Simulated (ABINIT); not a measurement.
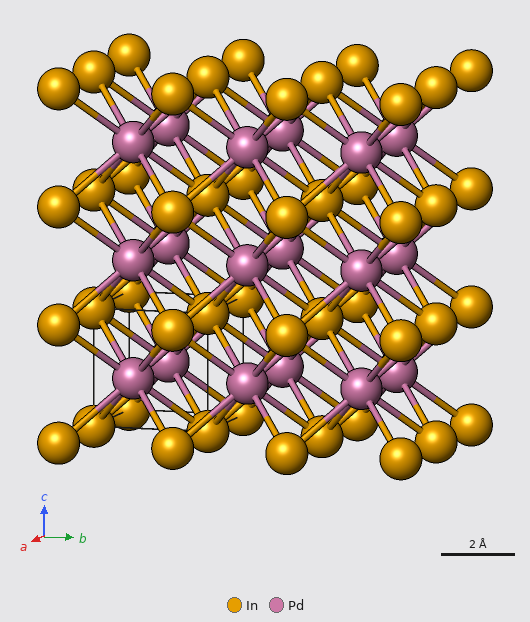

Fig. 1: The structure as given in the input (ball-and-stick view of the cell of the calculation, repeated 2 × 3 × 3, seen slightly off an axis). An atom can appear more than once, as a periodic image.

# Run report: InPd, phonons q calculation (part 1 of 3)

InPd (2 atoms in the cell), computed with Kohn-Sham DFT of a periodic cell, PBEsol, PseudoDojo NC SR PBEsol v0.4.1 standard, no spin polarisation (ABINIT 10.8.3).

The structure derives from a Materials Project entry.

### The input
```
# Datasets
ndtset 3

# Pseudopotentials
pp_dirpath "./"
pseudos "In.upf, Pd.upf"

# Structure
acell 3*1.0 Angstrom
rprim
     3.2718847800     0.0000000000     0.0000000000
     0.0000000000     3.2718847800     0.0000000000
     0.0000000000     0.0000000000     3.2718847800
ntypat 2
znucl 49 46
natom 2
typat 1 2
xred
            0.0            0.0            0.0
            1/2            1/2            1/2

# Plane-wave basis
ecut 37.0

# k points
ngkpt 8 8 8
nshiftk 1
shiftk 0.0 0.0 0.0

# Exchange and correlation
ixc -116133

# Bands and occupations
nband 24
occopt 4
tsmear 0.00367493

# SCF cycle
nstep 80

# Output
prteig 0
prtebands 0
prtwf 0
prtden 0
prtpot 0

# Dataset 1: ground state
kptopt1 1
tolvrs1 1.0e-15
prtwf1 1
tolwfr1 1.0e-14
nbdbuf1 4
nline1 6

# Dataset 2: atomic displacements at q = 0.5 0.5 0.5
rfphon2 1
rfatpol2 1 2
rfdir2 1 1 1
getwfk2 1
kptopt2 3
nqpt2 1
qpt2 1/2 1/2 1/2
tolvrs2 1.0e-10

# Dataset 3: atomic displacements at q = 0.0 0.5 0.0
rfphon3 1
rfatpol3 1 2
rfdir3 1 1 1
getwfk3 1
kptopt3 3
nqpt3 1
qpt3 0.0 1/2 0.0
tolvrs3 1.0e-10
```

Machine: 4 threads of AMD EPYC (Zen 5), 32 GiB of memory available, shared host.

Command:
```bash
mpirun --bind-to none -np 4 abinit run.abi > log 2>&1
```

### Output
```
.Version 10.8.3 of ABINIT
 DATASET    1 : space group Pm -3 m (#221); Bravais cP (primitive cubic)
================================================================================
 Values of the parameters that define the memory need for DATASET  1.
     intxc =       0    ionmov =       0      iscf =       7    lmnmax =       6
     lnmax =       6     mgfft =      36  mpssoang =       3    mqgrid =    3001
     natom =       2  nloc_mem =       1    nspden =       1   nspinor =       1
    nsppol =       1      nsym =      48    n1xccc =    2501    ntypat =       2
    occopt =       4   xclevel =       2
       mpw =        2559          nfft =       46656          nkpt =          35
================================================================================
================================================================================

 DATASET    2 : space group Pm -3 m (#221); Bravais cP (primitive cubic)
================================================================================
 Values of the parameters that define the memory need for DATASET  2 (RF).
     intxc =       0      iscf =       7    lmnmax =       6     lnmax =       6
     mgfft =      36  mpssoang =       3    mqgrid =    3001     natom =       2
  nloc_mem =       1    nspden =       1   nspinor =       1    nsppol =       1
      nsym =      48    n1xccc =    2501    ntypat =       2    occopt =       4
   xclevel =       2
      nfft =       46656          nkpt =         512
================================================================================
================================================================================

 DATASET    3 : space group Pm -3 m (#221); Bravais cP (primitive cubic)
================================================================================
 Values of the parameters that define the memory need for DATASET  3 (RF).
     intxc =       0      iscf =       7    lmnmax =       6     lnmax =       6
     mgfft =      36  mpssoang =       3    mqgrid =    3001     natom =       2
  nloc_mem =       1    nspden =       1   nspinor =       1    nsppol =       1
      nsym =      48    n1xccc =    2501    ntypat =       2    occopt =       4
   xclevel =       2
      nfft =       46656          nkpt =         512
================================================================================
================================================================================

--------------------------------------------------------------------------------
------------- Echo of variables that govern the present computation ------------
--------------------------------------------------------------------------------
 -outvars: echo values of preprocessed input variables --------
            acell      1.8897261259E+00  1.8897261259E+00  1.8897261259E+00 Bohr
              amu      1.14820000E+02  1.06420000E+02
             ecut      3.70000000E+01 Hartree
           getwfk1          0
           getwfk2          1
           getwfk3          1
                       outvar_i_n : Printing only first  50 k-points.
              ixc     -116133
           jdtset        1    2    3
                       outvar_i_n : Printing only first  50 k-points.
           kptopt1          1
           kptopt2          3
           kptopt3          3
         kptrlatt        8    0    0      0    8    0      0    0    8
          kptrlen      4.94637292E+01
            natom           2
            nband1         24
            nband2         24
            nband3         24
           nbdbuf1          4
           nbdbuf2          2
           nbdbuf3          2
           ndtset           3
            ngfft          36      36      36
             nkpt1         35
             nkpt2        512
             nkpt3        512
            nline1          6
            nline2          4
            nline3          4
             nqpt1          0
             nqpt2          1
             nqpt3          1
            nstep          80
             nsym          48
           ntypat           2
                       prtocc : prtvol=0, do not print more k-points.
                       prtocc : prtvol=0, do not print more k-points.
           occopt           4
        optdriver1          0
        optdriver2          1
        optdriver3          1
           prtden           0
        prtebands           0
           prteig           0
            prtwf1          1
            prtwf2          0
            prtwf3          0
              qpt1     0.00000000E+00  0.00000000E+00  0.00000000E+00
              qpt2     5.00000000E-01  5.00000000E-01  5.00000000E-01
              qpt3     0.00000000E+00  5.00000000E-01  0.00000000E+00
           rfphon1          0
           rfphon2          1
           rfphon3          1
            rprim      3.2718847800E+00  0.0000000000E+00  0.0000000000E+00
                       0.0000000000E+00  3.2718847800E+00  0.0000000000E+00
                       0.0000000000E+00  0.0000000000E+00  3.2718847800E+00
          spgroup         221
           tolvrs1     1.00000000E-15
           tolvrs2     1.00000000E-10
           tolvrs3     1.00000000E-10
           tolwfr1     1.00000000E-14
           tolwfr2     0.00000000E+00
           tolwfr3     0.00000000E+00
           tsmear      3.67493000E-03 Hartree
            typat      1  2
                       outvars : Printing only first  50 k-points.
           xangst      0.0000000000E+00  0.0000000000E+00  0.0000000000E+00
                       1.6359423900E+00  1.6359423900E+00  1.6359423900E+00
            xcart      0.0000000000E+00  0.0000000000E+00  0.0000000000E+00
                       3.0914830749E+00  3.0914830749E+00  3.0914830749E+00
             xred      0.0000000000E+00  0.0000000000E+00  0.0000000000E+00
                       5.0000000000E-01  5.0000000000E-01  5.0000000000E-01
            znucl       49.00000   46.00000

================================================================================

 chkinp: Checking input parameters for consistency, jdtset=   1.

 chkinp: Checking input parameters for consistency, jdtset=   2.

 chkinp: Checking input parameters for consistency, jdtset=   3.

================================================================================
== DATASET  1 ==================================================================

--- !DatasetInfo
iteration_state: {dtset: 1, }
dimensions: {natom: 2, nkpt: 35, mband: 24, nsppol: 1, nspinor: 1, nspden: 1, mpw: 2559, }
cutoff_energies: {ecut:  37.0, pawecutdg:  -1.0, }
electrons: {nelect:   3.10000000E+01, charge:   0.00000000E+00, occopt:   4.00000000E+00, tsmear:   3.67493000E-03, }
meta: {optdriver: 0, ionmov: 0, optcell: 0, iscf: 7, paral_kgb: 0, }
...

 Real(R)+Recip(G) space primitive vectors, cartesian coordinates (Bohr,Bohr^-1):
 R(1)=  6.1829661  0.0000000  0.0000000  G(1)=  0.1617347  0.0000000  0.0000000
 R(2)=  0.0000000  6.1829661  0.0000000  G(2)=  0.0000000  0.1617347  0.0000000
 R(3)=  0.0000000  0.0000000  6.1829661  G(3)=  0.0000000  0.0000000  0.1617347
 Unit cell volume ucvol=  2.3636905E+02 bohr^3
 Angles (23,13,12)=  9.00000000E+01  9.00000000E+01  9.00000000E+01 degrees

 getcut: wavevector=  0.0000  0.0000  0.0000  ngfft=  36  36  36
         ecut(hartree)=     37.000   => boxcut(ratio)=   2.12637

--- Pseudopotential description ------------------------------------------------
- pspini: atom type   1  psp file is ./In.upf
  49.00000  13.00000  180301                  znucl, zion, pspdat
12 -116133 2 -1 1940                          pspcod,pspxc,lmax,lloc,mmax
     nproj     2     2     2

- pspini: atom type   2  psp file is ./Pd.upf
  46.00000  18.00000  180301                  znucl, zion, pspdat
12 -116133 2 -1 1238                          pspcod,pspxc,lmax,lloc,mmax
     nproj     2     2     2

   1.59192604E+03                                ecore*ucvol(ha*bohr**3)
--------------------------------------------------------------------------------

================================================================================

--- !BeginCycle
iteration_state: {dtset: 1, }
solver: {iscf: 7, nstep: 80, nline: 6, wfoptalg: 0, }
tolerances: {tolwfr: 1.00E-14, tolvrs: 1.00E-15, }
...

     iter   Etot(hartree)      deltaE(h)  residm     vres2
 ETOT  1  -200.90521694278    -2.009E+02 9.846E-02 8.567E+02
 ETOT  2  -200.69600177929     2.092E-01 7.886E-05 2.043E+03
 ETOT  3  -201.19270136359    -4.967E-01 6.712E-03 2.172E+01
 ETOT  4  -201.19695607194    -4.255E-03 3.654E-05 2.171E+00
 ETOT  5  -201.19738554163    -4.295E-04 1.104E-05 1.125E-01
 ETOT  6  -201.19740460269    -1.906E-05 3.957E-07 1.340E-04
 ETOT  7  -201.19740462764    -2.495E-08 6.375E-10 2.017E-05
 ETOT  8  -201.19740463021    -2.569E-09 6.327E-11 1.096E-06
 ETOT  9  -201.19740463045    -2.416E-10 4.046E-12 6.668E-09
 ETOT 10  -201.19740463045    -2.530E-12 2.181E-14 1.339E-11
 ETOT 11  -201.19740463045     3.240E-12 9.691E-15 2.651E-13
 ETOT 12  -201.19740463045     1.279E-12 9.804E-15 1.714E-14
 ETOT 13  -201.19740463045    -5.002E-12 9.847E-15 2.500E-17

 At SCF step   13  max residual=  9.85E-15 < tolwfr=  1.00E-14 AND vres2   =  2.50E-17 < tolvrs=  1.00E-15 =>converged.

 Cartesian components of stress tensor (hartree/bohr^3)
  sigma(1 1)=  1.07221270E-04  sigma(3 2)=  0.00000000E+00
  sigma(2 2)=  1.07221270E-04  sigma(3 1)=  0.00000000E+00
  sigma(3 3)=  1.07221270E-04  sigma(2 1)=  0.00000000E+00

--- !ResultsGS
iteration_state: {dtset: 1, }
comment   : Summary of ground state results
lattice_vectors:
- [  6.1829661,   0.0000000,   0.0000000, ]
- [  0.0000000,   6.1829661,   0.0000000, ]
- [  0.0000000,   0.0000000,   6.1829661, ]
lattice_lengths: [   6.18297,    6.18297,    6.18297, ]
lattice_angles: [ 90.000,  90.000,  90.000, ] # degrees, (23, 13, 12)
lattice_volume:   2.3636905E+02
convergence: {deltae: -5.002E-12, res2:  2.500E-17, residm:  9.847E-15, diffor: null, }
etotal    :  -2.01197405E+02
entropy   :   0.00000000E+00
fermie    :   3.96067872E-01
cartesian_stress_tensor: # hartree/bohr^3
- [  1.07221270E-04,   0.00000000E+00,   0.00000000E+00, ]
- [  0.00000000E+00,   1.07221270E-04,   0.00000000E+00, ]
- [  0.00000000E+00,   0.00000000E+00,   1.07221270E-04, ]
pressure_GPa:  -3.1546E+00
xred      :
- [  0.0000E+00,   0.0000E+00,   0.0000E+00, In]
- [  5.0000E-01,   5.0000E-01,   5.0000E-01, Pd]
cartesian_forces: # hartree/bohr
- [ -0.00000000E+00,  -0.00000000E+00,  -0.00000000E+00, ]
- [ -0.00000000E+00,  -0.00000000E+00,  -0.00000000E+00, ]
force_length_stats: {min:   0.00000000E+00, max:   0.00000000E+00, mean:   0.00000000E+00, }
...

 Integrated electronic density in atomic spheres:
 ------------------------------------------------
 Atom  Sphere_radius  Integrated_density
    1        2.00000          9.88187345
    2        2.00000         15.30878233
================================================================================

 ----iterations are completed or convergence reached----

 Mean square residual over all n,k,spin=   15.304E-16; max=  98.467E-16
 reduced coordinates (array xred) for    2 atoms
       0.000000000000      0.000000000000      0.000000000000
       0.500000000000      0.500000000000      0.500000000000
 rms dE/dt=  0.0000E+00; max dE/dt=  0.0000E+00; dE/dt below (all hartree)
    1       0.000000000000      0.000000000000      0.000000000000
    2       0.000000000000      0.000000000000      0.000000000000

 cartesian coordinates (angstrom) at end:
    1      0.00000000000000     0.00000000000000     0.00000000000000
    2      1.63594239000000     1.63594239000000     1.63594239000000

 cartesian forces (hartree/bohr) at end:
    1     -0.00000000000000    -0.00000000000000    -0.00000000000000
    2     -0.00000000000000    -0.00000000000000    -0.00000000000000
 frms,max,avg= 0.0000000E+00 0.0000000E+00   0.000E+00  0.000E+00  0.000E+00 h/b

 cartesian forces (eV/Angstrom) at end:
    1     -0.00000000000000    -0.00000000000000    -0.00000000000000
    2     -0.00000000000000    -0.00000000000000    -0.00000000000000
 frms,max,avg= 0.0000000E+00 0.0000000E+00   0.000E+00  0.000E+00  0.000E+00 e/A
 length scales=  1.889726125908  1.889726125908  1.889726125908 bohr
              =  1.000000000000  1.000000000000  1.000000000000 angstroms
 Fermi (or HOMO) energy (hartree) =   0.39607   Average Vxc (hartree)=  -0.47360
 Eigenvalues (hartree) for nkpt=  35  k points:
 kpt#   1, nband= 24, wtk=  0.00195, kpt=  0.0000  0.0000  0.0000 (reduced coord)
  -2.70353   -1.44575   -1.44575   -1.44575   -0.14859   -0.14859   -0.13353   -0.13353
  -0.13353    0.02844    0.26006    0.26006    0.31694    0.31694    0.31694    0.55432
   0.55432    0.55432    0.74381    0.78879    0.78879    1.00175    1.00175    1.00175
      occupation numbers for kpt#   1
   2.00000    2.00000    2.00000    2.00000    2.00000    2.00000    2.00000    2.00000
   2.00000    2.00000    2.00000    2.00000    2.00000    2.00000    2.00000    0.00000
   0.00000    0.00000    0.00000    0.00000    0.00000    0.00000    0.00000    0.00000
 prteigrs : prtvol=0 or 1, do not print more k-points.

--- !EnergyTerms
iteration_state     : {dtset: 1, }
comment             : Components of total free energy in Hartree
kinetic             :  8.74901844509306E+01
hartree             :  4.12080647033350E+01
xc                  : -4.03937950087909E+01
Ewald energy        : -1.43466230316954E+02
psp_core            :  6.73491750336317E+00
local_psp           : -1.39052897560258E+02
non_local_psp       : -1.37175723672613E+01
internal            : -2.01197328595636E+02
'-kT*entropy'       : -7.60348147118761E-05
total_energy        : -2.01197404630450E+02
total_energy_eV     : -5.47486028908811E+03
band_energy         : -1.19601681064520E+01
...

 Cartesian components of stress tensor (hartree/bohr^3)
  sigma(1 1)=  1.07221270E-04  sigma(3 2)=  0.00000000E+00
  sigma(2 2)=  1.07221270E-04  sigma(3 1)=  0.00000000E+00
  sigma(3 3)=  1.07221270E-04  sigma(2 1)=  0.00000000E+00

-Cartesian components of stress tensor (GPa)         [Pressure= -3.1546E+00 GPa]
- sigma(1 1)=  3.15455869E+00  sigma(3 2)=  0.00000000E+00
- sigma(2 2)=  3.15455869E+00  sigma(3 1)=  0.00000000E+00
- sigma(3 3)=  3.15455869E+00  sigma(2 1)=  0.00000000E+00

================================================================================
== DATASET  2 ==================================================================

--- !DatasetInfo
iteration_state: {dtset: 2, }
dimensions: {natom: 2, nkpt: 512, mband: 24, nsppol: 1, nspinor: 1, nspden: 1, mpw: 2560, }
cutoff_energies: {ecut:  37.0, pawecutdg:  -1.0, }
electrons: {nelect:   3.10000000E+01, charge:   0.00000000E+00, occopt:   4.00000000E+00, tsmear:   3.67493000E-03, }
meta: {optdriver: 1, rfphon: 1, }
...

 mkfilename : getwfk/=0, take file _WFK from output of DATASET   1.
```

The ABINIT run behind this took 7.1 min on 4 MPI ranks of AMD EPYC 9R45 (Zen 5). The machine was shared, so the time is rough.
